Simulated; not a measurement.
# AlH3 (R-3c): Ru_Al, q = +1, part 2 of 3

How does the lattice of AlH3 (R-3c) respond to Ru_Al at charge +1, and which states lie at the filling edge? The model is a cell of 64 host atoms with 1 Al taken out and 1 Ru put in.

Plane-wave PAW DFT, PBEsol; relaxation and single points of a defect supercell at fixed charge in a uniform background.

So far. Step 2 (Geometry, PBEsol): After 100 cycles the residual stands at 0.16, against 0.90 at cycle 51 and a least value of 0.16. The cap of 100 cycles in the input ended the loop.

### Step 3. Geometry

Level of this step: plane-wave PAW DFT, PBEsol; relaxation of all atoms of a defect supercell at fixed charge in a uniform background.

Random displacements of about 0.08 Å break the site symmetry at the start, so that the relaxation can reach a distorted minimum if there is one. Forces are taken at the zone centre alone. The cell holds 1 electron fewer than the neutral one, with a uniform background that keeps it neutral on the whole.

Run again with a Fermi–Dirac width of 0.01 eV in place of fixed occupations.

File qp1.relax_smeared/input.yaml:

```yaml
crystal:
  lattice:
    - [4.34545329, 2.50884866, 7.8504545]
    - [-4.34545329, 2.50884866, 7.8504545]
    - [0.0, -5.01769722, 7.85045453]
  atoms:
    - { symbol: Al, position: [0.25, 0.25, 0.25] }
    - { symbol: Al, position: [0.0, 0.0, 0.0] }
    - { symbol: H, position: [0.20120597, 0.375, 0.04879403] }
    - { symbol: H, position: [0.375, 0.04879403, 0.20120597] }
    - { symbol: H, position: [0.45120597, 0.29879403, 0.125] }
    - { symbol: H, position: [0.125, 0.45120597, 0.29879403] }
    - { symbol: H, position: [0.29879403, 0.125, 0.45120597] }
    - { symbol: H, position: [0.04879403, 0.20120597, 0.375] }
    - { symbol: Al, position: [0.25, 0.25, 0.75] }
    - { symbol: Al, position: [0.0, 0.0, 0.5] }
    - { symbol: H, position: [0.20120597, 0.375, 0.54879403] }
    - { symbol: H, position: [0.375, 0.04879403, 0.70120597] }
    - { symbol: H, position: [0.45120597, 0.29879403, 0.625] }
    - { symbol: H, position: [0.125, 0.45120597, 0.79879403] }
    - { symbol: H, position: [0.29879403, 0.125, 0.95120597] }
    - { symbol: H, position: [0.04879403, 0.20120597, 0.875] }
    - { symbol: Al, position: [0.25, 0.75, 0.25] }
    - { symbol: Al, position: [0.0, 0.5, 0.0] }
    - { symbol: H, position: [0.20120597, 0.875, 0.04879403] }
    - { symbol: H, position: [0.375, 0.54879403, 0.20120597] }
    - { symbol: H, position: [0.45120597, 0.79879403, 0.125] }
    - { symbol: H, position: [0.125, 0.95120597, 0.29879403] }
    - { symbol: H, position: [0.29879403, 0.625, 0.45120597] }
    - { symbol: H, position: [0.04879403, 0.70120597, 0.375] }
    - { symbol: Al, position: [0.25, 0.75, 0.75] }
    - { symbol: Al, position: [0.0, 0.5, 0.5] }
    - { symbol: H, position: [0.20120597, 0.875, 0.54879403] }
    - { symbol: H, position: [0.375, 0.54879403, 0.70120597] }
    - { symbol: H, position: [0.45120597, 0.79879403, 0.625] }
    - { symbol: H, position: [0.125, 0.95120597, 0.79879403] }
    - { symbol: H, position: [0.29879403, 0.625, 0.95120597] }
    - { symbol: H, position: [0.04879403, 0.70120597, 0.875] }
    - { symbol: Al, position: [0.75, 0.25, 0.25] }
    - { symbol: Al, position: [0.5, 0.0, 0.0] }
    - { symbol: H, position: [0.70120597, 0.375, 0.04879403] }
    - { symbol: H, position: [0.875, 0.04879403, 0.20120597] }
    - { symbol: H, position: [0.95120597, 0.29879403, 0.125] }
    - { symbol: H, position: [0.625, 0.45120597, 0.29879403] }
    - { symbol: H, position: [0.79879403, 0.125, 0.45120597] }
    - { symbol: H, position: [0.54879403, 0.20120597, 0.375] }
    - { symbol: Al, position: [0.75, 0.25, 0.75] }
    - { symbol: Al, position: [0.5, 0.0, 0.5] }
    - { symbol: H, position: [0.70120597, 0.375, 0.54879403] }
    - { symbol: H, position: [0.875, 0.04879403, 0.70120597] }
    - { symbol: H, position: [0.95120597, 0.29879403, 0.625] }
    - { symbol: H, position: [0.625, 0.45120597, 0.79879403] }
    - { symbol: H, position: [0.79879403, 0.125, 0.95120597] }
    - { symbol: H, position: [0.54879403, 0.20120597, 0.875] }
    - { symbol: Al, position: [0.75, 0.75, 0.25] }
    - { symbol: Al, position: [0.5, 0.5, 0.0] }
    - { symbol: H, position: [0.70120597, 0.875, 0.04879403] }
    - { symbol: H, position: [0.875, 0.54879403, 0.20120597] }
    - { symbol: H, position: [0.95120597, 0.79879403, 0.125] }
    - { symbol: H, position: [0.625, 0.95120597, 0.29879403] }
    - { symbol: H, position: [0.79879403, 0.625, 0.45120597] }
    - { symbol: H, position: [0.54879403, 0.70120597, 0.375] }
    - { symbol: Al, position: [0.75, 0.75, 0.75] }
    - { symbol: Ru, position: [0.5, 0.5, 0.5] }
    - { symbol: H, position: [0.70120597, 0.875, 0.54879403] }
    - { symbol: H, position: [0.875, 0.54879403, 0.70120597] }
    - { symbol: H, position: [0.95120597, 0.79879403, 0.625] }
    - { symbol: H, position: [0.625, 0.95120597, 0.79879403] }
    - { symbol: H, position: [0.79879403, 0.625, 0.95120597] }
    - { symbol: H, position: [0.54879403, 0.70120597, 0.875] }
  host:
    repeats: [2, 2, 2]
    atoms:
      - { symbol: Al, position: [0.5, 0.5, 0.5] }
      - { symbol: Al, position: [0.0, 0.0, 0.0] }
      # ... 6 more atoms of the perfect host
total_charge: 1
basis:
  ecutwfc: 420
  xc_grid: 2
hamiltonian:
  xc: pbesol
kpoints:
  mp_grid: { grid: [1, 1, 1] }
scf:
  occupations: { method: fermi_dirac, width: 0.01 }
  max_iter: 100
output:
  forces: true
  charged_corrections:
    epsilon: [4.97, 4.97, 5.17]
    static_epsilon: [11.61, 11.61, 14.44]
    defect_position: [0.5, 0.5, 0.5]
relax:
  f_tol: 0.01
  max_steps: 80
  random_displacement: { amplitude: 0.08, seed: 7915 }
checkpoint:
  write: "../qp1.relax_smeared.run"
  compress: false
  write_wavefunctions: true
  write_every: 100000
```

Run with:

```console
$ dft run input.yaml --threads 2 --pin off --max-ram 3768MiB --backend cpu --events-out ev --progress --plain --runs-dir out
```

Numbers of over 12 decimals in the logs are rounded to 6 here.

What it wrote:

```text
[...]
Crystal: 64 atoms, lattice volume = 513.518 Å³
Basis set: ecut = 420 eV, 10017 PW (Γ), exchange–correlation on 128×128×128 points (8 copies of the dense FFT grid, shifted against one another)
Bands: 118, of which v1, the nominal top of the filled ones, is band 54 counted from 1 (53 counted from 0)
Symmetry: 1 space group operations
k-points: 1
[...]
SCF iter   1: F=—  HF=-14433.418265 eV  |F-HF|=—  |Δ(HF+E_count)|=         —  Δρ=2.13e-2  dr2=9.40e-1  ethr=1.77e-3  ⟨swp⟩=6.0  Hψ=566  notcnv=0  defer=45
[...]
SCF iter  17: F=-14433.200221 eV  HF=-14433.200222 eV  |F-HF|=6.74e-7  |Δ(HF+E_count)|=   2.31e-6  Δρ=2.43e-5  dr2=1.13e-6  ethr=2.31e-9  ⟨swp⟩=3.0  Hψ=242  notcnv=0
SCF 1 converged in 17 iterations: F = -14433.200221 eV  dr2 = 1.13e-6
[...]
relax step   1: F+E_penalty+E_count = -14433.20022098 eV  Δ(F+E_penalty+E_count) = +0.000e0 eV  max|allowed force component| = 1.471e0 eV/Å  Δτ_max = 0.0000 Å  (17 SCF iters, dr2 threshold 2.50e-6 eV, accepted)
[... the SCF cycles and remarks between the steps are left out from here to the last step ...]
relax step   2: F+E_penalty+E_count = -14434.53400758 eV  Δ(F+E_penalty+E_count) = -1.334e0 eV  max|allowed force component| = 5.390e-1 eV/Å  Δτ_max = 0.1606 Å  (15 SCF iters, dr2 threshold 1.00e-4 eV, accepted)
relax step   3: F+E_penalty+E_count = -14434.82567288 eV  Δ(F+E_penalty+E_count) = -2.917e-1 eV  max|allowed force component| = 4.558e-1 eV/Å  Δτ_max = 0.2000 Å  (12 SCF iters, dr2 threshold 1.82e-5 eV, accepted)
relax step   4: F+E_penalty+E_count = -14435.03774470 eV  Δ(F+E_penalty+E_count) = -2.121e-1 eV  max|allowed force component| = 9.058e-1 eV/Å  Δτ_max = 0.1820 Å  (6 SCF iters, dr2 threshold 2.79e-5 eV, accepted)
relax step   5: F+E_penalty+E_count = -14435.28178408 eV  Δ(F+E_penalty+E_count) = -2.440e-1 eV  max|allowed force component| = 7.253e-1 eV/Å  Δτ_max = 0.1950 Å  (6 SCF iters, dr2 threshold 1.00e-4 eV, accepted)
relax step   6: F+E_penalty+E_count = -14435.51375770 eV  Δ(F+E_penalty+E_count) = -2.320e-1 eV  max|allowed force component| = 6.268e-1 eV/Å  Δτ_max = 0.1952 Å  (6 SCF iters, dr2 threshold 1.00e-4 eV, accepted)
relax step   7: F+E_penalty+E_count = -14435.78169083 eV  Δ(F+E_penalty+E_count) = -2.679e-1 eV  max|allowed force component| = 6.425e-1 eV/Å  Δτ_max = 0.1953 Å  (6 SCF iters, dr2 threshold 1.00e-4 eV, accepted)
relax step   8: F+E_penalty+E_count = -14436.10965005 eV  Δ(F+E_penalty+E_count) = -3.280e-1 eV  max|allowed force component| = 8.013e-1 eV/Å  Δτ_max = 0.1927 Å  (6 SCF iters, dr2 threshold 1.00e-4 eV, accepted)
relax step   9: F+E_penalty+E_count = -14436.44542615 eV  Δ(F+E_penalty+E_count) = -3.358e-1 eV  max|allowed force component| = 6.564e-1 eV/Å  Δτ_max = 0.1950 Å  (6 SCF iters, dr2 threshold 1.00e-4 eV, accepted)
relax step  10: F+E_penalty+E_count = -14436.75313439 eV  Δ(F+E_penalty+E_count) = -3.077e-1 eV  max|allowed force component| = 5.249e-1 eV/Å  Δτ_max = 0.1952 Å  (6 SCF iters, dr2 threshold 1.00e-4 eV, accepted)
relax step  11: F+E_penalty+E_count = -14436.97960477 eV  Δ(F+E_penalty+E_count) = -2.265e-1 eV  max|allowed force component| = 3.057e-1 eV/Å  Δτ_max = 0.1950 Å  (6 SCF iters, dr2 threshold 1.00e-4 eV, accepted)
relax step  12: F+E_penalty+E_count = -14437.06458600 eV  Δ(F+E_penalty+E_count) = -8.498e-2 eV  max|allowed force component| = 2.108e-1 eV/Å  Δτ_max = 0.1492 Å  (6 SCF iters, dr2 threshold 3.17e-5 eV, accepted)
relax step  13: F+E_penalty+E_count = -14437.10506352 eV  Δ(F+E_penalty+E_count) = -4.048e-2 eV  max|allowed force component| = 2.039e-1 eV/Å  Δτ_max = 0.0703 Å  (6 SCF iters, dr2 threshold 1.51e-5 eV, accepted)
relax step  14: F+E_penalty+E_count = -14437.10051837 eV  Δ(F+E_penalty+E_count) = +4.545e-3 eV  max|allowed force component| = 2.328e-1 eV/Å  Δτ_max = 0.2000 Å  (6 SCF iters, dr2 threshold 1.98e-5 eV, rejected (line search))
relax step  15: F+E_penalty+E_count = -14437.13646601 eV  Δ(F+E_penalty+E_count) = -3.140e-2 eV  max|allowed force component| = 6.645e-2 eV/Å  Δτ_max = 0.0971 Å  (6 SCF iters, accepted)
relax step  16: F+E_penalty+E_count = -14437.13794446 eV  Δ(F+E_penalty+E_count) = -1.478e-3 eV  max|allowed force component| = 5.467e-2 eV/Å  Δτ_max = 0.0247 Å  (6 SCF iters, dr2 threshold 4.69e-7 eV, accepted)
relax step  17: F+E_penalty+E_count = -14437.12822773 eV  Δ(F+E_penalty+E_count) = +9.717e-3 eV  max|allowed force component| = 1.416e-1 eV/Å  Δτ_max = 0.0858 Å  (6 SCF iters, dr2 threshold 3.17e-7 eV, rejected (line search))
relax step  18: F+E_penalty+E_count = -14437.13912599 eV  Δ(F+E_penalty+E_count) = -1.182e-3 eV  max|allowed force component| = 2.134e-2 eV/Å  Δτ_max = 0.0195 Å  (6 SCF iters, accepted)
SCF iter   1: F=—  HF=-14437.139129 eV  |F-HF|=—  |Δ(HF+E_count)|=         —  Δρ=4.23e-4  dr2=4.74e-4  ethr=4.07e-6  ⟨swp⟩=4.0  Hψ=252  notcnv=0  defer=55
[...]
SCF iter   6: F=-14437.139251 eV  HF=-14437.139251 eV  |F-HF|=3.64e-12  |Δ(HF+E_count)|=  2.51e-10  Δρ=1.05e-7  dr2=6.31e-11  ethr=1.13e-12  ⟨swp⟩=1.0  Hψ=238  notcnv=0
SCF 19 converged in 6 iterations: F = -14437.139251 eV  dr2 = 6.31e-11
relax step  19: F+E_penalty+E_count = -14437.13925098 eV  Δ(F+E_penalty+E_count) = -1.250e-4 eV  max|allowed force component| = 5.024e-3 eV/Å  Δτ_max = 0.0062 Å  (6 SCF iters, accepted)
NSCF: frozen V_eff on 1 k-points
the band table was solved once a step of the walk had ended and its energy, with any forces and stress, was formed, with the checks that follow a solve (712 applications of the Hamiltonian). They found nothing against the state; [...]
SCF converged after 6 iterations
Free energy (F): -14437.139251 eV
[...]
Internal energy: -14437.139251 eV  (E = F + TS)
E sigma→0 (E₀):  -14437.139251 eV
Fermi energy:    3.333014 eV
[...]
--- Forces (eV/Å), atoms counted from 1 ---
  atom   1  Al    -0.00258335    -0.00279480     0.00119161
  atom   2  Al     0.00106994     0.00050332     0.00008623
  [... 10 atoms left out ...]
  atom  13  H      0.00054269    -0.00015856    -0.00172842
  [... 9 atoms left out ...]
  atom  23  H     -0.00044441     0.00192899    -0.00179029
  [... 3 atoms left out ...]
  atom  27  H     -0.00159531    -0.00052960    -0.00035187
  atom  28  H     -0.00168168    -0.00165891     0.00130762
  [... 9 atoms left out ...]
  atom  38  H     -0.00221642    -0.00108007     0.00459348
  [... 4 atoms left out ...]
  atom  43  H     -0.00320070    -0.00143759    -0.00161408
  [... 4 atoms left out ...]
  atom  48  H     -0.00232511     0.00150289    -0.00101963
  [... 3 atoms left out ...]
  atom  52  H      0.00157419     0.00148796    -0.00040979
  [... 3 atoms left out ...]
  atom  56  H     -0.00176996    -0.00068863     0.00001424
  [... 1 atom left out ...]
  atom  58  Ru    -0.00103079    -0.00457489    -0.00502379
  [... 6 atoms left out ...]
  max |Σ_I F_I| component: 1.20e-5 eV/Å
--- Charged-cell corrections in eV (Makov–Payne, q = +1.000 e, ε = [11.610, 11.610, 14.440]) ---
  F (periodic)     = -14437.139251  (uncorrected; the corrections below are reported, never added to it)
  E_corr1          = +0.207983  (monopole, q²α_M/2ε̄L, of the cell on which ε is isotropic)
  F Makov-Payne    = -14436.931268  (F + E_corr1; no measured alignment; for a localised charge, not one spread in a band: unchecked)
  no potential alignment in this run, which stands beside a crystal: run the host's input off dft write-host-input, and read the two finished runs by dft place-levels (neither reads a slab, a wire or a sheet, whose cell leaves a vacuum)
--- Band table (eV) ---
[...]
--- Relaxed structure (19 steps of the walk, 17 accepted, 0 SCFs on fresh bases) ---
  F+E_penalty+E_count = -14437.13925098 eV   max|allowed force component| = 5.024e-3 eV/Å
  atoms:
    - { symbol: Al, position: [0.248421, 0.247497, 0.252628] }
    - { symbol: Al, position: [-0.004000, 0.011564, -0.008544] }
    [... 10 atoms left out ...]
    - { symbol: H, position: [0.472778, 0.289651, 0.644152] }
    [... 9 atoms left out ...]
    - { symbol: H, position: [0.330534, 0.609455, 0.458426] }
    [... 3 atoms left out ...]
    - { symbol: H, position: [0.204569, 0.896848, 0.540943] }
    - { symbol: H, position: [0.347636, 0.529373, 0.718810] }
    [... 9 atoms left out ...]
    - { symbol: H, position: [0.613598, 0.461246, 0.322337] }
    [... 4 atoms left out ...]
    - { symbol: H, position: [0.739266, 0.360937, 0.479462] }
    [... 4 atoms left out ...]
    - { symbol: H, position: [0.552809, 0.183125, 0.906583] }
    [... 3 atoms left out ...]
    - { symbol: H, position: [0.904030, 0.545542, 0.199146] }
    [... 3 atoms left out ...]
    - { symbol: H, position: [0.544877, 0.696495, 0.398364] }
    [... 1 atom left out ...]
    - { symbol: Ru, position: [0.517499, 0.489779, 0.526500] }
    [... 6 atoms left out ...]
```

Wall time 60 s (2 threads of Arm Neoverse V2, shared host); peak memory 0.59 GiB.

Step by step:

| step | energy less that of the first step (eV) | largest force component (eV/Å) |
| --- | --- | --- |
| 1 | 0.0000 | 1.4705 |
| 2 | -1.3338 | 0.5390 |
| 3 | -1.6255 | 0.4558 |
| 4 | -1.8375 | 0.9058 |
| 5 | -2.0816 | 0.7253 |
| 6 | -2.3135 | 0.6268 |
| 7 | -2.5815 | 0.6425 |
| 8 | -2.9094 | 0.8013 |
| 9 | -3.2452 | 0.6564 |
| 10 | -3.5529 | 0.5249 |
| 11 | -3.7794 | 0.3057 |
| 12 | -3.8644 | 0.2108 |
| 13 | -3.9048 | 0.2039 |
| 14 | -3.9003 | 0.2328 |
| 15 | -3.9362 | 0.0664 |
| 16 | -3.9377 | 0.0547 |
| 17 | -3.9280 | 0.1416 |
| 18 | -3.9389 | 0.0213 |
| 19 | -3.9390 | 0.0050 |

Relaxation steps 14, 17 were tried and not accepted.

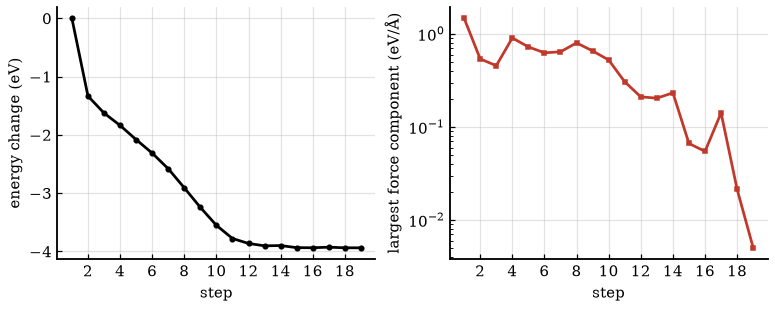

Energy and largest force along the relaxation.

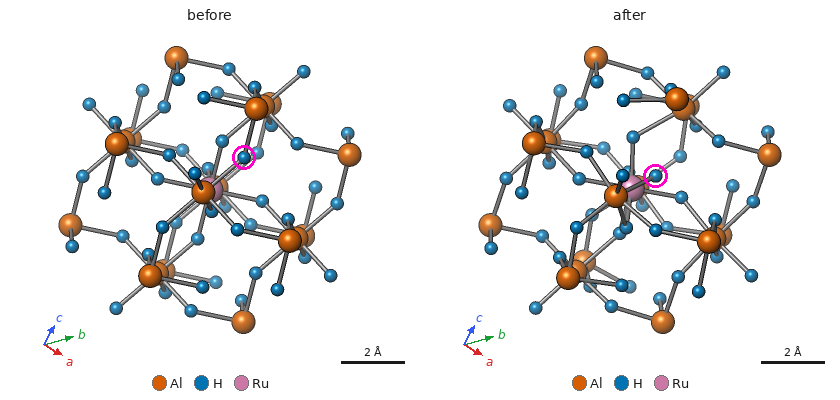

Before and after: the atoms that start within 5 Å of the centre. H46, which moves most, is ringed if it is among them.

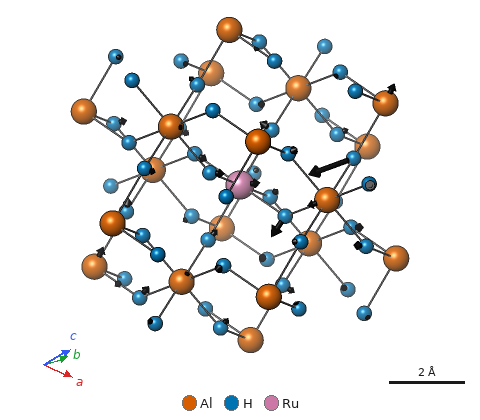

Displacements in the relaxation from the typed sites near the centre, scaled, the mean shift taken out; the longest in the cell stands for 1.43 Å.

The atoms that moved most (Å, from the sites as typed, ahead of the random displacement, the mean shift of all atoms taken out):

| atom | dx | dy | dz | length |
| --- | --- | --- | --- | --- |
| H46 | -0.358 | 0.793 | -1.128 | 1.425 |
| H43 | 0.220 | 0.406 | -0.357 | 0.584 |
| H47 | -0.203 | 0.265 | 0.076 | 0.343 |
| Al50 | -0.159 | -0.252 | 0.162 | 0.339 |
| H28 | -0.041 | -0.208 | -0.231 | 0.313 |
| Ru58 | 0.114 | -0.117 | 0.264 | 0.310 |
| Al41 | 0.027 | 0.049 | -0.298 | 0.303 |
| H35 | -0.189 | -0.084 | 0.204 | 0.291 |

The largest force component ends at 0.0050 eV/Å, within the tolerance of 0.01 eV/Å. The energy fell by 3.94 eV, counted from the randomly displaced start.

Neighbours of Ru58 at the end:

```
atom  distance (Å)
 H46         1.627
 H43         1.634
 H28         1.654
 H56         1.677
 H38         1.694
 H13         1.704
 H23         1.713
Al41         2.738
```

(Continued in part 3 of 3.)

[Logs are printed without paths, hosts, clocks, repeated set-up lines and the standing remarks that a program may print on its own settings, such as how far it seeks lower states.]

[Hosts, paths, dates, database ids (printed as entryN), source tags and the programs' standing remarks are cut or masked in the printed files.]

[A defect's name tells the site on which it was built; relaxed atoms can leave that site.]

[For some hosts the program warned that the k-mesh of the response run may be too coarse for force constants and the static dielectric constant; such warnings are not shown here.]
